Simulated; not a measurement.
Geometry relaxation, with input and output: InF3 (part 1 of 2)

System: InF3 (R-3c, 8 atoms in the cell).
Method: DFT LDA, scalar-relativistic, plane waves, PAW, no spin polarisation.

The structure derives from an entry of the Crystallography Open Database. It belongs to a series of runs on one base structure; here: cell and atoms relaxed tightly for response.

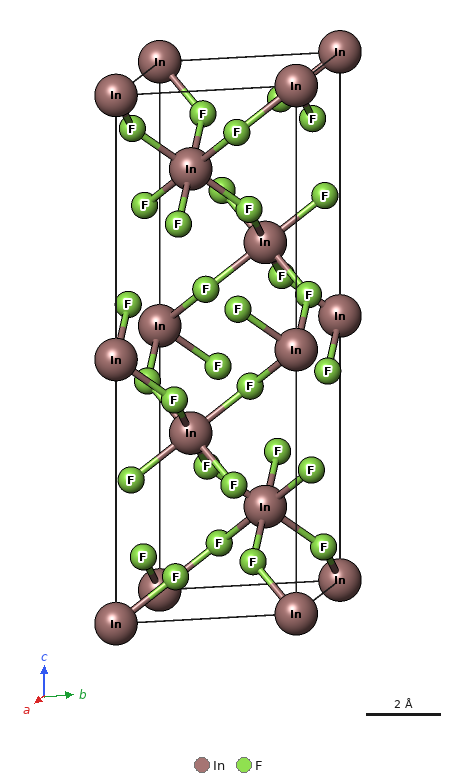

Figure 1. The input geometry (ball-and-stick view of the cell 3 times as large as that of the calculation, set on its symmetry axes, seen slightly off an axis). An atom can appear more than once, as a periodic image. Near neighbours in the periodic cell (some may lie outside the picture): In has 6 F at 2.06 Å; F has 2 In at 2.06 Å.

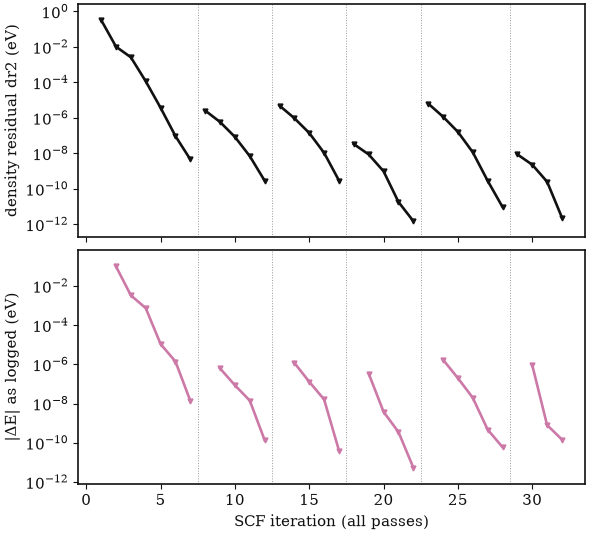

Figure 2. Convergence of the self-consistent field: density residual dr2 and size of the energy change against the SCF iteration. The dotted lines part the SCF passes of the relaxation: geometry steps, rejected trials and re-solves on a re-selected basis. The 6 passes take 4 to 7 iterations each, 32 in all.

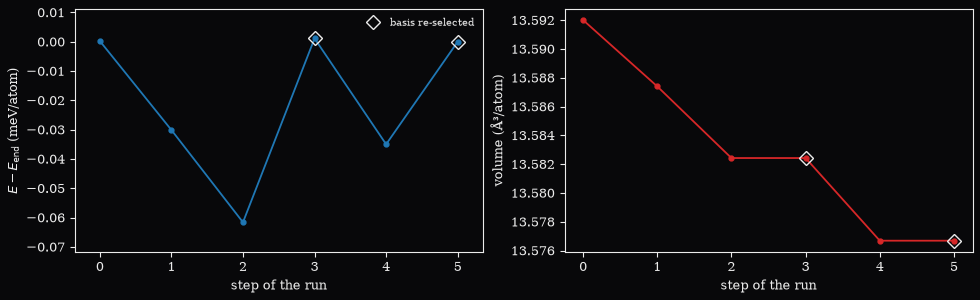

Figure 3. Progress of the relaxation, step by step (the first geometry is step 0 here and step 1 in the log). The energy falls by next to nothing (0.0 meV per atom) in 3 geometry steps. The largest force component goes from 0.00051 to under 0.0001 eV/Å. Pressure: −0.02 GPa at the start and 0.00 GPa at the end. 1 further SCF at an unchanged geometry re-selected the plane-wave basis for the new cell. No atom moves by more than 0.005 Å relative to the cell. Cell: a = b 5.089 → 5.084 Å (−0.1 %), c 14.543 → 14.559 Å (+0.1 %). Volume −0.1 %. The space group stays R-3c (No. 167). The energy change given includes the shifts at the re-selections in mid-walk, which come without any move. A last SCF at the same geometry on a re-selected plane-wave basis shifts the energy by +0.0 meV per atom.

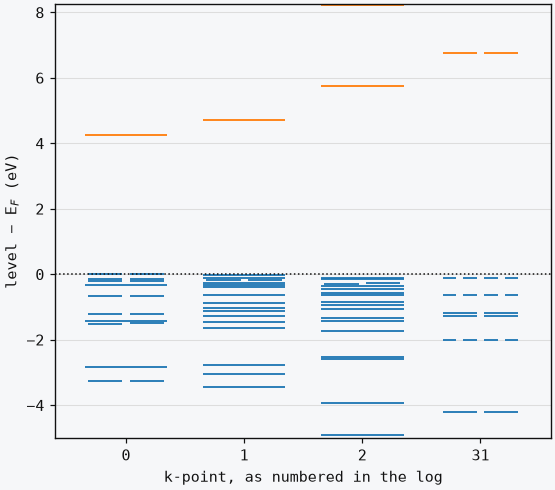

Figure 4. Kohn–Sham levels near the Fermi level (dotted) at the few k-points that the log prints; levels within 0.02 eV of each other stand side by side. Among these points the highest filled and lowest empty levels are 4.27 eV apart, which is the gap on the mesh.

The input and output of the run follow.

### Input
```yaml
crystal:
  lattice:
    - [2.5446289901, 1.4691422324, 4.8476815253]
    - [-2.5446289901, 1.4691422324, 4.8476815253]
    - [0.0, -2.9382844648, 4.8476815253]
  atoms:
    - { symbol: In, position: [0.0, 0.0, 0.0] }
    - { symbol: In, position: [0.5, 0.5, 0.5] }
    - { symbol: F, position: [0.9037364996, 0.5962635004, 0.25] }
    - { symbol: F, position: [0.25, 0.9037364996, 0.5962635004] }
    - { symbol: F, position: [0.5962635004, 0.25, 0.9037364996] }
    - { symbol: F, position: [0.0962635004, 0.4037364996, 0.75] }
    - { symbol: F, position: [0.75, 0.0962635004, 0.4037364996] }
    - { symbol: F, position: [0.4037364996, 0.75, 0.0962635004] }
basis:
  ecutwfc: 420
kpoints:
  mp_grid: { grid: [6, 6, 6] }
hamiltonian:
  xc: lda
scf:
  occupations: { method: fixed }
output:
  forces: true
  stress: true
  eigenvalues: true
relax:
  adjacent_minimum: "off"
  f_tol: 0.001
  max_steps: 60
  cell: { stress_tol: 0.01 }
```

Launched with:
```bash
dft run input.yaml --threads 2 --pin off --max-ram 6144MiB --backend cpu --events-out ev --progress --plain --runs-dir out
```

### Log
```
Engine: dft, x86_64-unknown-linux-gnu
Pseudopotentials: kind: paw
Pseudopotential: In, paw, valence charge 13, recommended cutoff 420 eV (normal), In.paw
Pseudopotential: F, paw, valence charge 7, recommended cutoff 420 eV (normal), F.paw
Functional definition: SPW92
  exchange = slater_x
  correlation = pw_c
Crystal: 8 atoms, lattice volume = 108.736 Å³
Basis set: ecut = 420 eV, 2135 PW (Γ)
Bands: 42, of which v1, the nominal top of the filled ones, is band 34 counted from 1 (33 counted from 0)
Symmetry: 12 space group operations
Space group: R-3c (ITA 167), of the structure as read, at distance tolerance 4.8e-5 Å
k-points: 32 of 216
Non-local potential: In, projectors of the file, l = 0: 2, l = 1: 2, l = 2: 2, l = 3: 2
Non-local potential: F, projectors of the file, l = 0: 2, l = 1: 2, l = 2: 1
PAW form: soft (Blöchl's): semilocal exchange-correlation on the pseudo side does not see the compensation charge
PAW frozen core: In, regenerated for the run's functional, and the local potential with it (the file was generated under x = pbe(κ = 0.804, μ = 0.2195149727645171), c = pbe(β = 0.06672455060314922))
PAW frozen core: F, regenerated for the run's functional, and the local potential with it (the file was generated under x = pbe(κ = 0.804, μ = 0.2195149727645171), c = pbe(β = 0.06672455060314922))
PAW one-centre angular grid: In, 590 points (default); XC on 64 Gauss nodes
PAW one-centre angular grid: F, 110 points (default); XC on 64 Gauss nodes
Initial density: superposition of atomic densities (neutral atoms: chi_scale 0, normalization atom), corrected by the library's trained network
Initial wavefunctions: pseudopotential atomic-orbital guess
Functional: x = slater, c = lda
SCF iter   1: F=—  HF=-15680.026055 eV  |F-HF|=—  |Δ(HF+E_count)|=         —  Δρ=2.09e-2  dr2=3.28e-1  ethr=1.77e-3  ⟨swp⟩=4.9  Hψ=4537  notcnv=0  defer=192
preconditioner: auto → Resta (q_TF=auto, 2.523 Å⁻¹)  ε∞=3.6  [insulator: Δε(μ)=4.047 eV  Ē_g=18.108 eV  n_scr=26 (ndim 8)  ℏωp=29.4 eV  f_vac=0.139  ε∞_Penn≈3.6]
SCF iter   2: F=—  HF=-15679.927725 eV  |F-HF|=—  |Δ(HF+E_count)|=   9.83e-2  Δρ=5.03e-3  dr2=1.03e-2  ethr=4.83e-4  ⟨swp⟩=2.2  Hψ=2256  notcnv=0  defer=192
SCF iter   3: F=—  HF=-15679.924436 eV  |F-HF|=—  |Δ(HF+E_count)|=   3.29e-3  Δρ=1.99e-3  dr2=2.59e-3  ethr=1.52e-5  ⟨swp⟩=2.0  Hψ=2216  notcnv=0  defer=192
SCF iter   4: F=—  HF=-15679.923701 eV  |F-HF|=—  |Δ(HF+E_count)|=   7.35e-4  Δρ=4.03e-4  dr2=1.15e-4  ethr=3.80e-6  ⟨swp⟩=2.0  Hψ=2159  notcnv=0  defer=186
SCF iter   5: F=—  HF=-15679.923712 eV  |F-HF|=—  |Δ(HF+E_count)|=   1.08e-5  Δρ=6.46e-5  dr2=3.68e-6  ethr=1.69e-7  ⟨swp⟩=1.0  Hψ=1259  notcnv=0  defer=85
SCF iter   6: F=—  HF=-15679.923710 eV  |F-HF|=—  |Δ(HF+E_count)|=   1.39e-6  Δρ=8.65e-6  dr2=9.33e-8  ethr=1.47e-10  ⟨swp⟩=9.2  Hψ=7432  notcnv=0
SCF iter   7: F=-15679.923710 eV  HF=-15679.923710 eV  |F-HF|=1.03e-9  |Δ(HF+E_count)|=   1.36e-8  Δρ=1.70e-6  dr2=4.53e-9  ethr=1.37e-10  ⟨swp⟩=2.0  Hψ=4344  notcnv=0
SCF 1 converged in 7 iterations: F = -15679.923710 eV  dr2 = 4.53e-9
  greatest PAW one-centre occupation: 0.994 electrons in one spin orbital (limit 2), on the In atom at site 1 (counted from 0), in its partial waves of l = 2
relax step   1: F+E_penalty+E_count = -15679.92371034 eV  Δ(F+E_penalty+E_count) = +0.000e0 eV  max|allowed force component| = 5.069e-4 eV/Å  Δτ_max = 0.0000 Å  P = -0.017 GPa  Ω = 108.736 Å³  (7 SCF iters, dr2 threshold 1.00e-7 eV, accepted)
Crystal: 8 atoms, lattice volume = 108.699 Å³
Initial density: handed on by an earlier stage of this run
Initial wavefunctions: those handed on with the density
iter 1 solved again at ethr=4.13e-9 eV; its pass at ethr=3.10e-3 eV (dr2=2.81e-6 eV) is discarded
SCF iter   1: F=—  HF=-15679.923953 eV  |F-HF|=—  |Δ(HF+E_count)|=         —  Δρ=8.15e-5  dr2=2.58e-6  ethr=4.13e-9  ⟨swp⟩=3.1  Hψ=5791  notcnv=0  defer=85
preconditioner: auto → Resta (q_TF=auto, 2.523 Å⁻¹)  ε∞=3.6  [insulator: Δε(μ)=4.266 eV  Ē_g=18.248 eV  n_scr=26 (ndim 8)  ℏωp=29.4 eV  f_vac=0.123  ε∞_Penn≈3.6]
SCF iter   2: F=—  HF=-15679.923953 eV  |F-HF|=—  |Δ(HF+E_count)|=   6.17e-7  Δρ=3.88e-5  dr2=5.83e-7  ethr=3.79e-9  ⟨swp⟩=2.5  Hψ=2183  notcnv=0  defer=85
SCF iter   3: F=—  HF=-15679.923953 eV  |F-HF|=—  |Δ(HF+E_count)|=   8.58e-8  Δρ=1.18e-5  dr2=8.44e-8  ethr=8.58e-10  ⟨swp⟩=3.0  Hψ=2347  notcnv=0  defer=85
SCF iter   4: F=—  HF=-15679.923953 eV  |F-HF|=—  |Δ(HF+E_count)|=   1.41e-8  Δρ=2.77e-6  dr2=6.93e-9  ethr=1.24e-10  ⟨swp⟩=2.0  Hψ=1824  notcnv=0  defer=85
SCF iter   5: F=-15679.923953 eV  HF=-15679.923953 eV  |F-HF|=5.64e-11  |Δ(HF+E_count)|=  1.35e-10  Δρ=5.94e-7  dr2=2.86e-10  ethr=4.20e-12  ⟨swp⟩=7.8  Hψ=5973  notcnv=0
SCF 2 converged in 5 iterations: F = -15679.923953 eV  dr2 = 2.86e-10
  greatest PAW one-centre occupation: 0.994 electrons in one spin orbital (limit 2), on the In atom at site 0 (counted from 0), in its partial waves of l = 2
relax step   2: F+E_penalty+E_count = -15679.92395259 eV  Δ(F+E_penalty+E_count) = -2.422e-4 eV  max|allowed force component| = 4.564e-4 eV/Å  Δτ_max = 0.0004 Å  P = +0.001 GPa  Ω = 108.699 Å³  energy of the carried Pulay correction = +2.284e-4 eV  (5 SCF iters, dr2 threshold 2.86e-9 eV, accepted)
Crystal: 8 atoms, lattice volume = 108.659 Å³
iter 1 solved again at ethr=7.16e-9 eV; its pass at ethr=3.10e-3 eV (dr2=4.87e-6 eV) is discarded
SCF iter   1: F=—  HF=-15679.924207 eV  |F-HF|=—  |Δ(HF+E_count)|=         —  Δρ=1.22e-4  dr2=4.87e-6  ethr=7.16e-9  ⟨swp⟩=3.4  Hψ=5833  notcnv=0  defer=85
preconditioner: auto → Resta (q_TF=auto, 2.523 Å⁻¹)  ε∞=3.6  [insulator: Δε(μ)=4.265 eV  Ē_g=18.248 eV  n_scr=26 (ndim 8)  ℏωp=29.4 eV  f_vac=0.124  ε∞_Penn≈3.6]
SCF iter   2: F=—  HF=-15679.924205 eV  |F-HF|=—  |Δ(HF+E_count)|=   1.18e-6  Δρ=5.55e-5  dr2=9.55e-7  ethr=7.16e-9  ⟨swp⟩=3.0  Hψ=2438  notcnv=0  defer=85
SCF iter   3: F=—  HF=-15679.924205 eV  |F-HF|=—  |Δ(HF+E_count)|=   1.29e-7  Δρ=1.70e-5  dr2=1.40e-7  ethr=1.40e-9  ⟨swp⟩=2.0  Hψ=1780  notcnv=0  defer=85
SCF iter   4: F=—  HF=-15679.924205 eV  |F-HF|=—  |Δ(HF+E_count)|=   1.61e-8  Δρ=3.78e-6  dr2=1.06e-8  ethr=2.05e-10  ⟨swp⟩=2.0  Hψ=1824  notcnv=0  defer=85
SCF iter   5: F=-15679.924205 eV  HF=-15679.924205 eV  |F-HF|=4.37e-11  |Δ(HF+E_count)|=  4.00e-11  Δρ=6.23e-7  dr2=2.93e-10  ethr=1.22e-12  ⟨swp⟩=6.2  Hψ=6678  notcnv=0
SCF 3 converged in 5 iterations: F = -15679.924205 eV  dr2 = 2.93e-10
relax step   3: F+E_penalty+E_count = -15679.92420531 eV  Δ(F+E_penalty+E_count) = -2.527e-4 eV  max|allowed force component| = 4.253e-4 eV/Å  Δτ_max = 0.0007 Å  P = +0.005 GPa  Ω = 108.659 Å³  energy of the carried Pulay correction = +4.753e-4 eV  (5 SCF iters, dr2 threshold 8.30e-10 eV, accepted)
Initial wavefunctions: pseudopotential atomic-orbital guess (no wavefunctions were taken with the density)
iter 1 solved again at ethr=3.13e-8 eV; its pass at ethr=3.10e-3 eV (dr2=2.13e-5 eV) is discarded
SCF iter   1: F=—  HF=-15679.923703 eV  |F-HF|=—  |Δ(HF+E_count)|=         —  Δρ=1.49e-5  dr2=3.31e-8  ethr=3.13e-8  ⟨swp⟩=3.1  Hψ=8392  notcnv=0  defer=192
preconditioner: auto → Resta (q_TF=auto, 2.523 Å⁻¹)  ε∞=3.6  [insulator: Δε(μ)=4.266 eV  Ē_g=18.249 eV  n_scr=26 (ndim 8)  ℏωp=29.4 eV  f_vac=0.124  ε∞_Penn≈3.6]
SCF iter   2: F=—  HF=-15679.923703 eV  |F-HF|=—  |Δ(HF+E_count)|=   3.36e-7  Δρ=6.92e-6  dr2=8.64e-9  ethr=4.86e-11  ⟨swp⟩=2.1  Hψ=2342  notcnv=0  defer=183
SCF iter   3: F=—  HF=-15679.923703 eV  |F-HF|=—  |Δ(HF+E_count)|=   3.77e-9  Δρ=2.40e-6  dr2=9.71e-10  ethr=1.27e-11  ⟨swp⟩=2.2  Hψ=1666  notcnv=0  defer=183
SCF iter   4: F=—  HF=-15679.923703 eV  |F-HF|=—  |Δ(HF+E_count)|=  3.55e-10  Δρ=1.52e-7  dr2=1.83e-11  ethr=1.43e-12  ⟨swp⟩=2.0  Hψ=1981  notcnv=0  defer=183
SCF iter   5: F=-15679.923703 eV  HF=-15679.923703 eV  |F-HF|=7.28e-12  |Δ(HF+E_count)|=  5.46e-12  Δρ=4.01e-8  dr2=1.52e-12  ethr=1.00e-12  ⟨swp⟩=11.2  Hψ=7724  notcnv=0
SCF 4 converged in 5 iterations: F = -15679.923703 eV  dr2 = 1.52e-12
relax step   4: F+E_penalty+E_count = -15679.92370296 eV  Δ(F+E_penalty+E_count) = +5.024e-4 eV  max|allowed force component| = 4.214e-4 eV/Å  Δτ_max = 0.0000 Å  P = -0.002 GPa  Ω = 108.659 Å³  stress off target by 1.02e-2 GPa  SCF on the basis re-selected at this cell (its energy is not comparable with the rows above)  (5 SCF iters)
basis re-selected at this cell: Δ(F+E_penalty+E_count) = +5.024e-4 eV, ΔP = -0.008 GPa vs the last step (what re-selecting the basis moved, of the pressure what is left beyond the Pulay correction that the steps carried, after the strain that the cell walked since its last selection, with what the two solves' SCF thresholds leave and, on support functions, any second-order correction that the steps lacked; it is no measure of the basis error at this ecutwfc). This SCF's stress stands 1.02e-2 GPa from its target on what of the cell is left free (relax.cell.stress_tol is 1.00e-2 GPa) and its largest allowed force component is 4.21e-4 eV/Å (relax.f_tol is 1.00e-3 eV/Å): not within both, so this SCF does not close the relaxation
Crystal: 8 atoms, lattice volume = 108.613 Å³
iter 1 solved again at ethr=9.22e-9 eV; its pass at ethr=3.10e-3 eV (dr2=6.27e-6 eV) is discarded
```

The LDA cell relaxation behind this (8 atoms in its input) needed 21 s (wall time) on 2 threads of virtual AMD Turin (Zen 5), with a peak memory of 0.49 GiB. The host was shared, so the time is rough. The program was a development build.
